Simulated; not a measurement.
**Geometry relaxation of Al$_{16}$SiO$_{24}$ (part 1 of 3)**

The run: geometry relaxation of Al$_{16}$SiO$_{24}$ (defect cell, 41 atoms in the cell). Method and program: DFT PBE, scalar-relativistic, plane waves, PAW, spin-polarised.

The structure derives from an entry of the Crystallography Open Database. Figures and captions count atoms from 1; the log counts them from 0 in places.

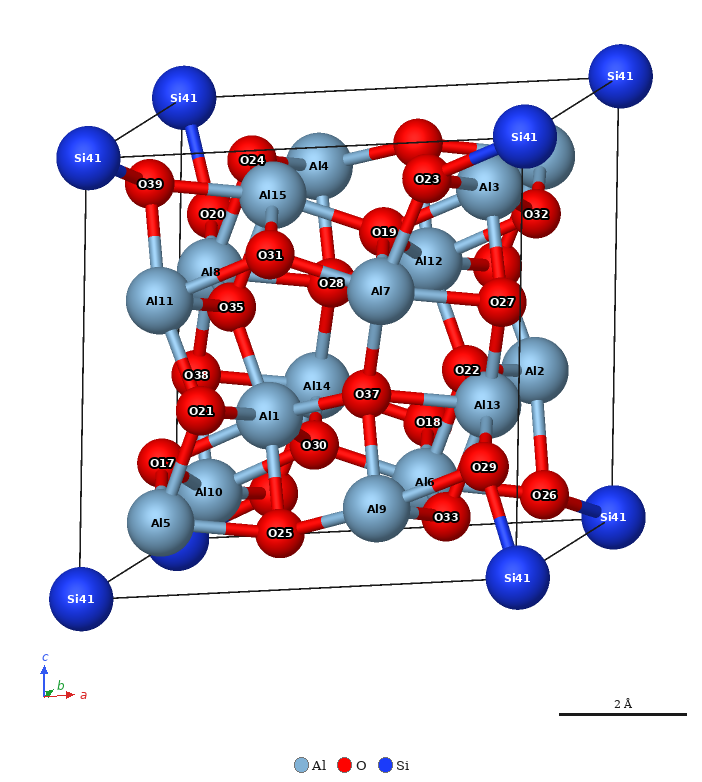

Figure 1. The input geometry (ball-and-stick view of the cell of the calculation, seen slightly off an axis; atoms are numbered from 1 in the order of the input). An atom can appear more than once, as a periodic image.

## Key numbers

- outcome: converged
- electrons treated: 196
- free energy: −22901.1943 eV
- Fermi energy: 13.715 eV
- net moment of the cell: 0.00 μB
- integrated absolute moment: 0.00 μB
- final volume: 340.07 Å³
- largest force (length of the vector) at the end: 0.021 eV/Å
- hardware: 4 threads of Arm Neoverse V1, 24 GiB of memory available, shared host
- wall time: 6.1 min (CPU time 24 min)
- peak memory: 2 GiB

## Remarks

The program warns: some starting moments were not kept.

## Input file
```yaml
crystal:
  lattice:
    - [-4.7605, -2.748476, 4.331867]
    - [4.7605, -2.748476, 4.331867]
    - [0.0, 5.496952, 4.331867]
  atoms:
    - { symbol: Al, position: [0.35216, 0.35216, 0.35216] }
    - { symbol: Al, position: [0.8507130742, 0.8529957733, 0.3615234737] }
    - { symbol: Al, position: [0.8481172581, 0.3540959198, 0.8467866985] }
    - { symbol: Al, position: [0.3482512422, 0.8525237209, 0.8492013538] }
    - { symbol: Al, position: [0.1513702286, 0.1483015372, 0.1469681501], spin: 0.5 }
    - { symbol: Al, position: [0.64784, 0.64784, 0.14784] }
    - { symbol: Al, position: [0.64784, 0.14784, 0.64784] }
    - { symbol: Al, position: [0.14784, 0.64784, 0.64784] }
    - { symbol: Al, position: [0.6451227408, 0.1523419338, 0.1547299103] }
    - { symbol: Al, position: [0.1510856676, 0.6513680215, 0.1471462464] }
    - { symbol: Al, position: [0.1420505708, 0.1424705838, 0.6519872727] }
    - { symbol: Al, position: [0.64784, 0.64784, 0.64784] }
    - { symbol: Al, position: [0.85216, 0.35216, 0.35216] }
    - { symbol: Al, position: [0.35216, 0.85216, 0.35216] }
    - { symbol: Al, position: [0.35216, 0.35216, 0.85216] }
    - { symbol: Al, position: [0.8580406852, 0.8507394076, 0.848188577], spin: 0.5 }
    - { symbol: O, position: [0.09666, 0.40334, 0.25] }
    - { symbol: O, position: [0.59666, 0.90334, 0.25] }
    - { symbol: O, position: [0.59666, 0.40334, 0.75] }
    - { symbol: O, position: [0.0933542527, 0.9007581617, 0.7466427706], spin: 0.5 }
    - { symbol: O, position: [0.25, 0.09666, 0.40334] }
    - { symbol: O, position: [0.75, 0.59666, 0.40334] }
    - { symbol: O, position: [0.7600388304, 0.098781361, 0.9046470825], spin: 0.5 }
    - { symbol: O, position: [0.25, 0.59666, 0.90334] }
    - { symbol: O, position: [0.40334, 0.25, 0.09666] }
    - { symbol: O, position: [0.9002192241, 0.7447960148, 0.0926330039], spin: 0.5 }
    - { symbol: O, position: [0.90334, 0.25, 0.59666] }
    - { symbol: O, position: [0.40334, 0.75, 0.59666] }
    - { symbol: O, position: [0.902521836, 0.0954693693, 0.2449174418], spin: 0.5 }
    - { symbol: O, position: [0.40334, 0.59666, 0.25] }
    - { symbol: O, position: [0.40334, 0.09666, 0.75] }
    - { symbol: O, position: [0.90334, 0.59666, 0.75] }
    - { symbol: O, position: [0.75, 0.40334, 0.09666] }
    - { symbol: O, position: [0.2443358483, 0.9048648645, 0.1054855014], spin: 0.5 }
    - { symbol: O, position: [0.25, 0.40334, 0.59666] }
    - { symbol: O, position: [0.75, 0.90334, 0.59666] }
    - { symbol: O, position: [0.59666, 0.25, 0.40334] }
    - { symbol: O, position: [0.09666, 0.75, 0.40334] }
    - { symbol: O, position: [0.0925059809, 0.2459693853, 0.9053439513], spin: 0.5 }
    - { symbol: O, position: [0.59666, 0.75, 0.90334] }
    - { symbol: Si, position: [0.0050472007, -0.0023914603, 0.001644376], spin: 0.5 }
magnetization:
  spin_polarized: true
basis:
  ecutwfc: 420
  fft_grid_basis: typed
kpoints:
  mp_grid: { grid: [3, 3, 3] }
hamiltonian:
  xc: pbe
  pseudopotentials: { kind: paw }
scf:
  occupations: { method: gaussian, width: 0.05 }
output:
  forces: true
  stress: false
  eigenvalues: false
  bader: false
  write_density: false
  volumetric_format: npy
  populations: true
relax:
  adjacent_minimum: "off"
  max_steps: 30
  f_tol: 0.05
```

Command:
```bash
dft run input.yaml --threads 4 --pin off --max-ram 10240MiB --backend cpu --events-out ev --progress --plain --runs-dir out
```

## Output
```
settings of this run that can trade accuracy for cost: output.eigenvalues: false. Do not mix this run's numbers with those of runs without the same settings; the input reference describes each key
Engine: dft, aarch64-unknown-linux-gnu
Pseudopotentials: kind: paw
Pseudopotential: Al, paw, valence charge 3, recommended cutoff 420 eV (normal), Al.paw
Pseudopotential: O, paw, valence charge 6, recommended cutoff 420 eV (normal), O.paw
Pseudopotential: Si, paw, valence charge 4, recommended cutoff 420 eV (normal), Si.paw
Functional definition: PBE
  parameter kappa = 0.804
  parameter beta = 0.06672455060314922
  exchange = pbe_x(kappa = kappa, mu = beta*pi^2/3)
  correlation = pbe_c(beta = beta)
Crystal: 41 atoms, lattice volume = 340.072 Å³
Basis set: ecut = 420 eV, 6681 PW (Γ), exchange–correlation on 96×96×96 points (8 copies of the dense FFT grid, shifted against one another)
Bands: 142, of which v1, the nominal top of the filled ones, is band 98 counted from 1 (97 counted from 0)
Symmetry: 1 space group operations
Space group: P1 (ITA 1), of the structure as read, at distance tolerance 7.0e-5 Å
Magnetic group: BNS 1.1 (UNI 1), of the structure as read, at distance tolerance 7.0e-5 Å
k-points: 14 of 27 (time reversal used)
Non-local potential: Al, projectors of the file, l = 0: 2, l = 1: 2, l = 2: 1
Non-local potential: O, projectors of the file, l = 0: 2, l = 1: 2, l = 2: 1
Non-local potential: Si, projectors of the file, l = 0: 2, l = 1: 2, l = 2: 2
PAW form: soft (Blöchl's): semilocal exchange-correlation on the pseudo side does not see the compensation charge
PAW one-centre angular grid: Al, 110 points (default); XC on 64 Gauss nodes
PAW one-centre angular grid: O, 110 points (default); XC on 64 Gauss nodes
PAW one-centre angular grid: Si, 110 points (default); XC on 64 Gauss nodes
Initial density: superposition of atomic densities (chi_scale 0.1, normalization cell, long waves kept (reshape's long-wave potential 0.20 eV rms))
Starting moments: Σ|m| = 4.5 μB on 9 of 41 sites
Initial wavefunctions: pseudopotential atomic-orbital guess
Functional: x = pbe(κ = 0.804, μ = 0.2195149727645171), c = pbe(β = 0.06672455060314922)
SCF iter   1: F=—  HF=-22909.775987 eV  |F-HF|=—  |Δ(HF+E_count)|=         —  Δρ=7.65e-2 (↑5.94e-2 ↓7.65e-2)  dr2=6.08e1  dr2_m=1.30e0  M=0.000 μB ∫|m|=0.538 μB  β_m=0.30  ethr=3.10e-3  ⟨swp⟩=6.9  Hψ=19075  notcnv=0  defer=417
preconditioner: auto → Resta (q_TF=auto, 2.489 Å⁻¹)  ε∞=3.4  [insulator: Δε(μ)=1.255 eV  Ē_g=18.377 eV  σ=0.050 eV  W_gap=1.00  n_scr=86 (ndim 8)  ℏωp=28.2 eV  f_vac=0.000  D(μ)=0.00/eV (n_scr^D=0)  ε∞_Penn≈3.4]
spin=Collinear: Resta preconditioning applied to the charge; magnetization (m = ρ↑ − ρ↓) channel mixes plain (no charge-response kernel on spin).
SCF iter   2: F=—  HF=-22896.769139 eV  |F-HF|=—  |Δ(HF+E_count)|=    1.30e1  Δρ=4.04e-2 (↑3.09e-2 ↓4.04e-2)  dr2=1.74e1  dr2_m=6.64e-1  M=0.000 μB ∫|m|=0.441 μB  β_m=0.30  ethr=3.10e-3  ⟨swp⟩=2.6  Hψ=7420  notcnv=0  defer=1099
SCF iter   3: F=—  HF=-22892.574723 eV  |F-HF|=—  |Δ(HF+E_count)|=    4.19e0  Δρ=1.97e-2 (↑1.97e-2 ↓1.65e-2)  dr2=1.41e0  dr2_m=2.77e-1  M=0.489 μB ∫|m|=0.678 μB  β_m=0.30  ethr=3.10e-3  ⟨swp⟩=3.0  Hψ=6461  notcnv=0  defer=1096
SCF iter   4: F=—  HF=-22892.493736 eV  |F-HF|=—  |Δ(HF+E_count)|=   8.10e-2  Δρ=1.18e-2 (↑1.18e-2 ↓1.11e-2)  dr2=5.34e-1  dr2_m=1.47e-1  M=0.485 μB ∫|m|=0.602 μB  β_m=0.30  ethr=7.22e-4  ⟨swp⟩=2.4  Hψ=4760  notcnv=0  defer=1082
SCF iter   5: F=—  HF=-22892.515195 eV  |F-HF|=—  |Δ(HF+E_count)|=   2.15e-2  Δρ=6.04e-3 (↑4.46e-3 ↓6.04e-3)  dr2=3.30e-2  dr2_m=7.92e-2  M=0.505 μB ∫|m|=0.594 μB  β_m=0.30  ethr=2.72e-4  ⟨swp⟩=2.9  Hψ=4651  notcnv=0  defer=1082
SCF iter   6: F=—  HF=-22892.539909 eV  |F-HF|=—  |Δ(HF+E_count)|=   2.47e-2  Δρ=3.91e-3 (↑3.91e-3 ↓3.74e-3)  dr2=4.08e-3  dr2_m=4.40e-2  M=0.500 μB ∫|m|=0.571 μB  β_m=0.30  ethr=1.69e-5  ⟨swp⟩=2.4  Hψ=6096  notcnv=0  defer=1082
SCF iter   7: F=—  HF=-22892.552631 eV  |F-HF|=—  |Δ(HF+E_count)|=   1.27e-2  Δρ=2.84e-3 (↑2.84e-3 ↓2.84e-3)  dr2=1.06e-3  dr2_m=2.46e-2  M=0.497 μB ∫|m|=0.555 μB  β_m=0.30  ethr=2.08e-6  ⟨swp⟩=2.0  Hψ=5554  notcnv=0  defer=1082
Mixer restart at iter 7: flushing history
spin-set hold released at iteration 7 (site moments contracting): the magnetisation degrees of freedom join the quasi-Newton model from the next iteration; the mixer history was flushed
SCF iter   8: F=—  HF=-22892.559671 eV  |F-HF|=—  |Δ(HF+E_count)|=   7.04e-3  Δρ=2.13e-3 (↑2.12e-3 ↓2.13e-3)  dr2=5.81e-4  dr2_m=1.39e-2  M=0.504 μB ∫|m|=0.554 μB  β_m=0.65  ethr=5.39e-7  ⟨swp⟩=2.0  Hψ=5645  notcnv=0  defer=1082
SCF iter   9: F=—  HF=-22892.570272 eV  |F-HF|=—  |Δ(HF+E_count)|=   1.06e-2  Δρ=2.50e-4 (↑2.48e-4 ↓2.50e-4)  dr2=5.82e-5  dr2_m=1.80e-4  M=0.516 μB ∫|m|=0.557 μB  β_m=0.76  ethr=2.97e-7  ⟨swp⟩=3.0  Hψ=7729  notcnv=0  defer=1082
SCF iter  10: F=—  HF=-22892.570621 eV  |F-HF|=—  |Δ(HF+E_count)|=   3.48e-4  Δρ=1.65e-4 (↑1.06e-4 ↓1.65e-4)  dr2=7.10e-5  dr2_m=4.85e-5  M=0.518 μB ∫|m|=0.563 μB  β_m=0.88  ethr=2.97e-8  ⟨swp⟩=4.3  Hψ=11671  notcnv=0
SCF iter  11: F=—  HF=-22892.570719 eV  |F-HF|=—  |Δ(HF+E_count)|=   9.82e-5  Δρ=6.49e-5 (↑6.49e-5 ↓5.18e-5)  dr2=1.84e-5  dr2_m=4.61e-6  M=0.518 μB ∫|m|=0.568 μB  β_m=0.80  ethr=2.97e-8  ⟨swp⟩=1.8  Hψ=11828  notcnv=0
SCF iter  12: F=—  HF=-22892.570724 eV  |F-HF|=—  |Δ(HF+E_count)|=   4.85e-6  Δρ=2.78e-5 (↑1.96e-5 ↓2.78e-5)  dr2=2.14e-6  dr2_m=1.19e-6  M=0.518 μB ∫|m|=0.570 μB  β_m=0.84  ethr=9.37e-9  ⟨swp⟩=3.6  Hψ=9027  notcnv=0
SCF iter  13: F=—  HF=-22892.570726 eV  |F-HF|=—  |Δ(HF+E_count)|=   2.05e-6  Δρ=1.00e-5 (↑8.59e-6 ↓1.00e-5)  dr2=1.62e-7  dr2_m=2.22e-7  M=0.518 μB ∫|m|=0.571 μB  β_m=0.92  ethr=1.09e-9  ⟨swp⟩=3.0  Hψ=8910  notcnv=0
SCF iter  14: F=-22892.570726 eV  HF=-22892.570726 eV  |F-HF|=1.29e-7  |Δ(HF+E_count)|=   5.47e-7  Δρ=5.15e-6 (↑4.97e-6 ↓5.15e-6)  dr2=1.97e-7  dr2_m=2.95e-8  M=0.519 μB ∫|m|=0.571 μB  ethr=8.28e-11  ⟨swp⟩=3.0  Hψ=6884  notcnv=0
SCF 1 converged in 14 iterations: F = -22892.570726 eV  dr2 = 1.97e-7
  greatest PAW one-centre occupation: 0.879 electrons in one spin orbital (limit 2), on the O atom at site 33 (counted from 0), in its partial waves of l = 0
relax step   1: F+E_penalty+E_count = -22892.57072626 eV  Δ(F+E_penalty+E_count) = +0.000e0 eV  max|allowed force component| = 1.032e1 eV/Å  Δτ_max = 0.0000 Å  (14 SCF iters, dr2 threshold 6.25e-5 eV, accepted)
Initial density: handed on by an earlier stage of this run
Starting moments: Σ|m| = 4.5 μB on 9 of 41 sites; this step starts from the density that it was given
Initial wavefunctions: those handed on with the density
iter 1 solved again at ethr=1.71e-4 eV; its pass at ethr=3.10e-3 eV (dr2=3.35e-1 eV) is discarded
```
